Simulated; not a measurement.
**CH₃S (doublet): correlated methods under varied settings**

Aim: run CH₃S (doublet) at one geometry under a spread of methods and options, and see what each costs and gives.

The runs use an electronic-structure code, Gaussian basis; the settings change from run to run.

19 further runs of the same task are left out: 10 that didn't finish, 9 set aside as unsound or not needed. Runs told in other sessions of the task aren't counted.

**1. What is computed**

The geometry is a PBE0/def2-TZVP stationary point (not a proven minimum).

5 atoms, charge 0, spin multiplicity 2.

Atoms are counted from 1 here; the program's logs count them from 0.

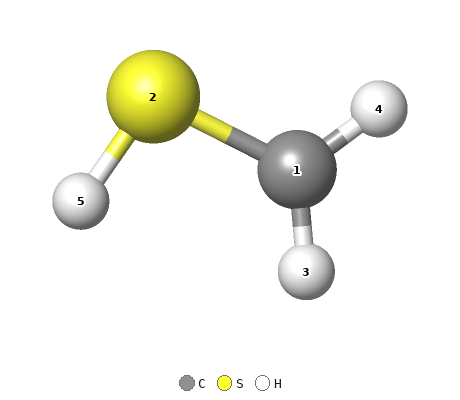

The structure; carbon grey, sulfur yellow, hydrogen white; atoms are numbered from 1 in the order of the file.

**2. BCCD(T) on ROHF/cc-pVDZ**

in.yaml reads:

```yaml
crystal:
  periodic: [false, false, false]
  atoms:
    - {symbol: C, position_ang: [0.000000, 0.049608, 1.179588]}
    - {symbol: S, position_ang: [0.000000, -0.061689, -0.524179]}
    - {symbol: H, position_ang: [0.000000, 0.998979, 1.690196]}
    - {symbol: H, position_ang: [0.000000, -0.879228, 1.728954]}
    - {symbol: H, position_ang: [0.000000, 1.251603, -0.799831]}
basis:
  gaussian: {orbitals: cc-pVDZ}
magnetization: {spin_polarized: false, initial_magnetization: 1}
correlation: {method: bccd_t, electrons: valence}
```

Command:

```console
> dft run in.yaml --threads 1 --pin off --events-out ev --progress --plain --max-ram 2393MiB
```

Log:

```text
Functional definition: HF
  name "HF"
  cite "Fock, Z. Phys. 61, 126 (1930) doi:10.1007/BF01340294"
  parent pbe
  exchange = exact_x
  correlation = 0
454 factors; integrals over basis functions are off by at most 1.4e-3 eV
mean field evaluation 1: about -11892.6732 eV, gradient 1.6e1 eV
mean field evaluation 2: about -11892.7200 eV, gradient 1.6e1 eV
mean field evaluation 4: about -11893.8318 eV, gradient 2.3e0 eV
mean field evaluation 8: about -11893.8868 eV, gradient 2.7e-1 eV
mean field evaluation 16: about -11892.6747 eV, gradient 1.6e1 eV
mean field evaluation 32: about -11889.3723 eV, gradient 1.6e-1 eV
mean field -11893.88774564 eV, -437.0923126856 hartree, gradient 2.2e-6 eV, S^2 0.750000; 0 other end points of the search recorded, 0 dependent functions left out
6 core orbitals not correlated: weight in the atoms' cores, before any rotation towards them, 1.000 or more for the frozen orbitals, at most 0.000 for the correlated occupied ones
reference -11893.88774564 eV, -437.0923126856 hartree; 7, 6 occupied and 34, 35 virtual orbitals, 454 factors
second order -7.05563441 eV of doubles, -0.08338001 eV of singles
cycle   1  -7.79738274 eV  change   -6.6e-1 eV  update   6.8e-2
cycle   2  -8.02713828 eV  change   -2.3e-1 eV  update   2.4e-2
cycle   3  -8.06391568 eV  change   -3.7e-2 eV  update   1.4e-2
cycle   4  -8.05838862 eV  change    5.5e-3 eV  update   7.4e-3
cycle   5  -8.05257782 eV  change    5.8e-3 eV  update   3.2e-3
cycle   6  -8.05155086 eV  change    1.0e-3 eV  update   1.1e-3
cycle   7  -8.05143183 eV  change    1.2e-4 eV  update   3.0e-4
cycle   8  -8.05143563 eV  change   -3.8e-6 eV  update   8.6e-5
cycle   9  -8.05140771 eV  change    2.8e-5 eV  update   2.6e-5
cycle  10  -8.05140294 eV  change    4.8e-6 eV  update   8.1e-6
perturbative correction -0.22479626 eV, -0.0082611100 hartree
Total energy: -11902.16394484 eV, -437.3964573963 hartree
```

Wall time 1.8 s (1 thread of Intel Xeon at 2.60GHz, shared host).

From the report: correlation -8.2762 eV; largest double amplitude 0.03.

**3. CCSDT on ROHF/6-31G***

in.yaml: that of step 2 with these lines changed.

```diff
@@ -9,4 +9,4 @@
 basis:
-  gaussian: {orbitals: cc-pVDZ}
+  gaussian: {orbitals: "6-31G*"}
 magnetization: {spin_polarized: false, initial_magnetization: 1}
-correlation: {method: bccd_t, electrons: valence}
+correlation: {method: ccsdt, electrons: valence}
```

Launched as before.

Log:

```text
Functional definition: HF
  name "HF"
  cite "Fock, Z. Phys. 61, 126 (1930) doi:10.1007/BF01340294"
  parent pbe
  exchange = exact_x
  correlation = 0
740 factors; integrals over basis functions are off by at most 1.4e-7 eV
mean field evaluation 1: about -11892.0818 eV, gradient 1.5e1 eV
mean field evaluation 2: about -11892.0881 eV, gradient 1.5e1 eV
mean field evaluation 4: about -11893.1212 eV, gradient 2.2e0 eV
mean field evaluation 8: about -11893.1661 eV, gradient 9.6e-4 eV
mean field evaluation 16: about -11893.1583 eV, gradient 2.2e-1 eV
mean field evaluation 32: about -11888.5882 eV, gradient 3.7e-4 eV
mean field -11893.16609098 eV, -437.0657923659 hartree, gradient 1.1e-6 eV, S^2 0.750000; 0 other end points of the search recorded, 0 dependent functions left out
6 core orbitals not correlated: weight in the atoms' cores, before any rotation towards them, 1.000 or more for the frozen orbitals, at most 0.000 for the correlated occupied ones
reference -11893.16609098 eV, -437.0657923659 hartree; 7, 6 occupied and 27, 28 virtual orbitals, 740 factors
second order -6.31810723 eV of doubles, -0.08166249 eV of singles
cycle   1  -6.99911676 eV  change   -6.0e-1 eV  update   7.7e-2
cycle   2  -7.37583988 eV  change   -3.8e-1 eV  update   3.0e-2
cycle   3  -7.51887183 eV  change   -1.4e-1 eV  update   1.9e-2
cycle   4  -7.50380997 eV  change    1.5e-2 eV  update   7.8e-3
cycle   5  -7.50564091 eV  change   -1.8e-3 eV  update   4.0e-3
cycle   6  -7.50657806 eV  change   -9.4e-4 eV  update   1.2e-3
cycle   7  -7.50625125 eV  change    3.3e-4 eV  update   3.3e-4
cycle   8  -7.50646102 eV  change   -2.1e-4 eV  update   1.5e-4
cycle   9  -7.50647610 eV  change   -1.5e-5 eV  update   5.3e-5
cycle  10  -7.50638828 eV  change    8.8e-5 eV  update   2.5e-5
cycle  11  -7.50640640 eV  change   -1.8e-5 eV  update   1.1e-5
cycle  12  -7.50640985 eV  change   -3.5e-6 eV  update   4.3e-6
cycle  13  -7.50641349 eV  change   -3.6e-6 eV  update   1.9e-6
cycle  14  -7.50641366 eV  change   -1.7e-7 eV  update   8.5e-7
Total energy: -11900.67250463 eV, -437.3416479797 hartree
```

Run time: 7.5 s. Hardware: 1 thread of Intel Xeon at 2.60GHz, shared host.

From the report: correlation -7.5064 eV; T1 0.021; largest double amplitude 0.05.

**4. BCCD/6-31G***

in.yaml: that of step 3 with these lines changed.

```diff
@@ -10,3 +10,7 @@
   gaussian: {orbitals: "6-31G*"}
-magnetization: {spin_polarized: false, initial_magnetization: 1}
-correlation: {method: ccsdt, electrons: valence}
+magnetization: {spin_polarized: true, initial_magnetization: 1}
+hamiltonian: {xc: {name: PBE0}}
+correlation: {method: bccd, electrons: outside_noble_gas}
+accuracy: high
+scf: {lower_state_search: full}
+output: {forces: true}
```

Same command.

Log:

```text
Functional definition: PBE0
  name "PBE0"
  cite "Adamo & Barone, J. Chem. Phys. 110, 6158 (1999) doi:10.1063/1.478522"
  cite "Perdew, Burke & Ernzerhof, Phys. Rev. Lett. 77, 3865 (1996) doi:10.1103/PhysRevLett.77.3865"
  parent pbe
  parameter a = 0.25
  parameter kappa = 0.804
  parameter beta = 0.06672455060314922
  exchange = (1 - a)*pbe_x(kappa = kappa, mu = beta*pi^2/3) + a*exact_x
  correlation = pbe_c(beta = beta)
821 factors; integrals over basis functions are off by at most 3.7e-9 eV
mean field evaluation 1: about -11911.0508 eV, gradient 2.3e1 eV
mean field evaluation 2: about -11911.0439 eV, gradient 2.3e1 eV
mean field evaluation 4: about -11913.7800 eV, gradient 1.8e0 eV
mean field evaluation 8: about -11913.8136 eV, gradient 1.2e-1 eV
mean field evaluation 16: about -11913.8138 eV, gradient 1.3e-5 eV
mean field evaluation 32: about -11913.7739 eV, gradient 2.0e0 eV
mean field evaluation 64: about -11913.8138 eV, gradient 2.7e-4 eV
mean field evaluation 96: about -11913.8138 eV, gradient 1.1e-7 eV
mean field -11913.81377623 eV, -437.8245808036 hartree, gradient 3.2e-8 eV, S^2 0.754625; 3 other end points of the search recorded, 0 dependent functions left out
6 core orbitals not correlated: weight in the atoms' cores, before any rotation towards them, 1.000 or more for the frozen orbitals, at most 0.000 for the correlated occupied ones
reference -11893.02961300 eV, -437.0607768926 hartree; 7, 6 occupied and 27, 28 virtual orbitals, 821 factors
second order -6.53272683 eV of doubles, -0.14368549 eV of singles
cycle   1  -7.09259733 eV  change   -4.2e-1 eV  update   6.5e-2
cycle   2  -7.28067387 eV  change   -1.9e-1 eV  update   2.1e-2
cycle   3  -7.34553444 eV  change   -6.5e-2 eV  update   9.0e-3
cycle   4  -7.35005004 eV  change   -4.5e-3 eV  update   2.7e-3
cycle   5  -7.34980396 eV  change    2.5e-4 eV  update   1.1e-3
cycle   6  -7.34998901 eV  change   -1.9e-4 eV  update   3.7e-4
cycle   7  -7.35004368 eV  change   -5.5e-5 eV  update   8.7e-5
cycle   8  -7.35005765 eV  change   -1.4e-5 eV  update   2.9e-5
cycle   9  -7.35005331 eV  change    4.3e-6 eV  update   1.2e-5
cycle  10  -7.35005226 eV  change    1.0e-6 eV  update   4.8e-6
cycle  11  -7.35005252 eV  change   -2.6e-7 eV  update   2.0e-6
cycle  12  -7.35005155 eV  change    9.6e-7 eV  update   7.3e-7
cycle  13  -7.35005146 eV  change    9.5e-8 eV  update   2.8e-7
cycle  14  -7.35005124 eV  change    2.2e-7 eV  update   1.2e-7
cycle  15  -7.35005127 eV  change   -3.2e-8 eV  update   4.5e-8
cycle  16  -7.35005128 eV  change   -9.1e-9 eV  update   2.4e-8
cycle  17  -7.35005129 eV  change   -1.0e-8 eV  update   1.7e-8
cycle  18  -7.35005114 eV  change    1.5e-7 eV  update   7.7e-8
cycle  19  -7.35005115 eV  change   -9.8e-9 eV  update   2.2e-8
cycle  20  -7.35005115 eV  change    5.4e-9 eV  update   6.2e-9
cycle  21  -7.35005115 eV  change  -8.7e-10 eV  update   2.1e-9
cycle  22  -7.35005115 eV  change   6.4e-11 eV  update  7.7e-10
the calculation of the forces begins
Total energy: -11900.37966414 eV, -437.3308862902 hartree
Atom 0 at     0.000000     0.049608     1.179588 Å, force    -0.000000     0.021123     0.597251 eV/Å
Atom 1 at     0.000000    -0.061689    -0.524179 Å, force     0.000000    -0.175489    -0.810184 eV/Å
Atom 2 at     0.000000     0.998979     1.690196 Å, force     0.000000     0.104216     0.100651 eV/Å
Atom 3 at     0.000000    -0.879228     1.728954 Å, force    -0.000000    -0.066719     0.110975 eV/Å
Atom 4 at     0.000000     1.251603    -0.799831 Å, force    -0.000000     0.116869     0.001307 eV/Å
Dipole moment:    -0.000000     0.212765     0.105590 e Å
```

It took 14 s on 1 thread of Intel Xeon at 2.60GHz, shared host; peak memory 0.27 GiB.

From the report: ⟨S²⟩ of the determinant 0.755 (pure doublet: 0.75); correlation -7.3501 eV; largest double amplitude 0.04.

**5. CISD/def2-SVP**

in.yaml reads:

```yaml
crystal:
  periodic: [false, false, false]
  atoms:
    - {symbol: C, position_ang: [0.000000, 0.049608, 1.179588]}
    - {symbol: S, position_ang: [0.000000, -0.061689, -0.524179]}
    - {symbol: H, position_ang: [0.000000, 0.998979, 1.690196]}
    - {symbol: H, position_ang: [0.000000, -0.879228, 1.728954]}
    - {symbol: H, position_ang: [0.000000, 1.251603, -0.799831]}
basis:
  gaussian: {orbitals: def2-SVP}
magnetization: {spin_polarized: false, initial_magnetization: 1}
correlation: {active_space: {ras: {orbitals: [12, 1, 34], electrons: 25, max_holes: 2, max_particles: 2}, fixed_orbitals: true}}
scf: {lower_state_search: off}
```

Same command.

Log:

```text
Functional definition: HF
  name "HF"
  cite "Fock, Z. Phys. 61, 126 (1930) doi:10.1007/BF01340294"
  parent pbe
  exchange = exact_x
  correlation = 0
these checks for a lower state are left out or cut short: stability, starts, cluster_reference, orbital_swaps, neighbouring_geometries, increment
464 factors; integrals over basis functions are off by at most 1.7e-3 eV
mean field evaluation 1: about -11888.3371 eV, gradient 1.6e1 eV
mean field evaluation 2: about -11888.3407 eV, gradient 1.6e1 eV
mean field evaluation 4: about -11889.5025 eV, gradient 2.2e0 eV
mean field evaluation 8: about -11889.5608 eV, gradient 2.0e-3 eV
mean field -11889.56076303 eV, -436.9332990076 hartree, gradient 2.9e-6 eV, S^2 0.750000; 0 other end points of the search recorded, 0 dependent functions left out
reference -11889.56076303 eV, -436.9332990076 hartree; 13, 12 occupied and 34, 35 virtual orbitals, 464 factors
state -11897.15764959 eV, -437.2124794394 hartree
Total energy: -11897.15764959 eV, -437.2124794394 hartree
Checks for a lower state left out: stability, starts, cluster_reference, orbital_swaps, neighbouring_geometries, increment
```

Run time: 56 s. Hardware: 1 thread of Intel Xeon at 2.60GHz, shared host; peak memory 0.29 GiB.

From the report: 229,256 determinants.

**6. The runs in one table**

Where basis and cores are those of an earlier UCCSDT(Q)/cc-pVDZ run (-11902.1989 eV), and the records show the same count of frozen orbitals and kind of state, the miss against it is given; a blank cell means that this couldn't be shown.

```tsv
level	correlated	functions	energy (eV)	from UCCSDT(Q) (meV)	time
BCCD(T) on ROHF/cc-pVDZ	valence	47	-11902.1639	34.9	1.8 s
CCSDT on ROHF/6-31G*	valence	40	-11900.6725		7.5 s
BCCD/6-31G* (on PBE0 orbitals)	outside noble gas	40	-11900.3797		14 s
CISD/def2-SVP	all	47	-11897.1576		56 s
```

**7. Summary of results**

| quantity | value |
| --- | --- |
| runs | 4 |
| quickest | BCCD(T) on ROHF/cc-pVDZ, 1.8 s |
| slowest | CISD/def2-SVP, 56 s |

**Reading.** Total energies in different bases, with other cores or another treatment of relativity can't be set against each other. CISD/def2-SVP took 32 times as long as BCCD(T) on ROHF/cc-pVDZ; the jobs differ in more than the method.
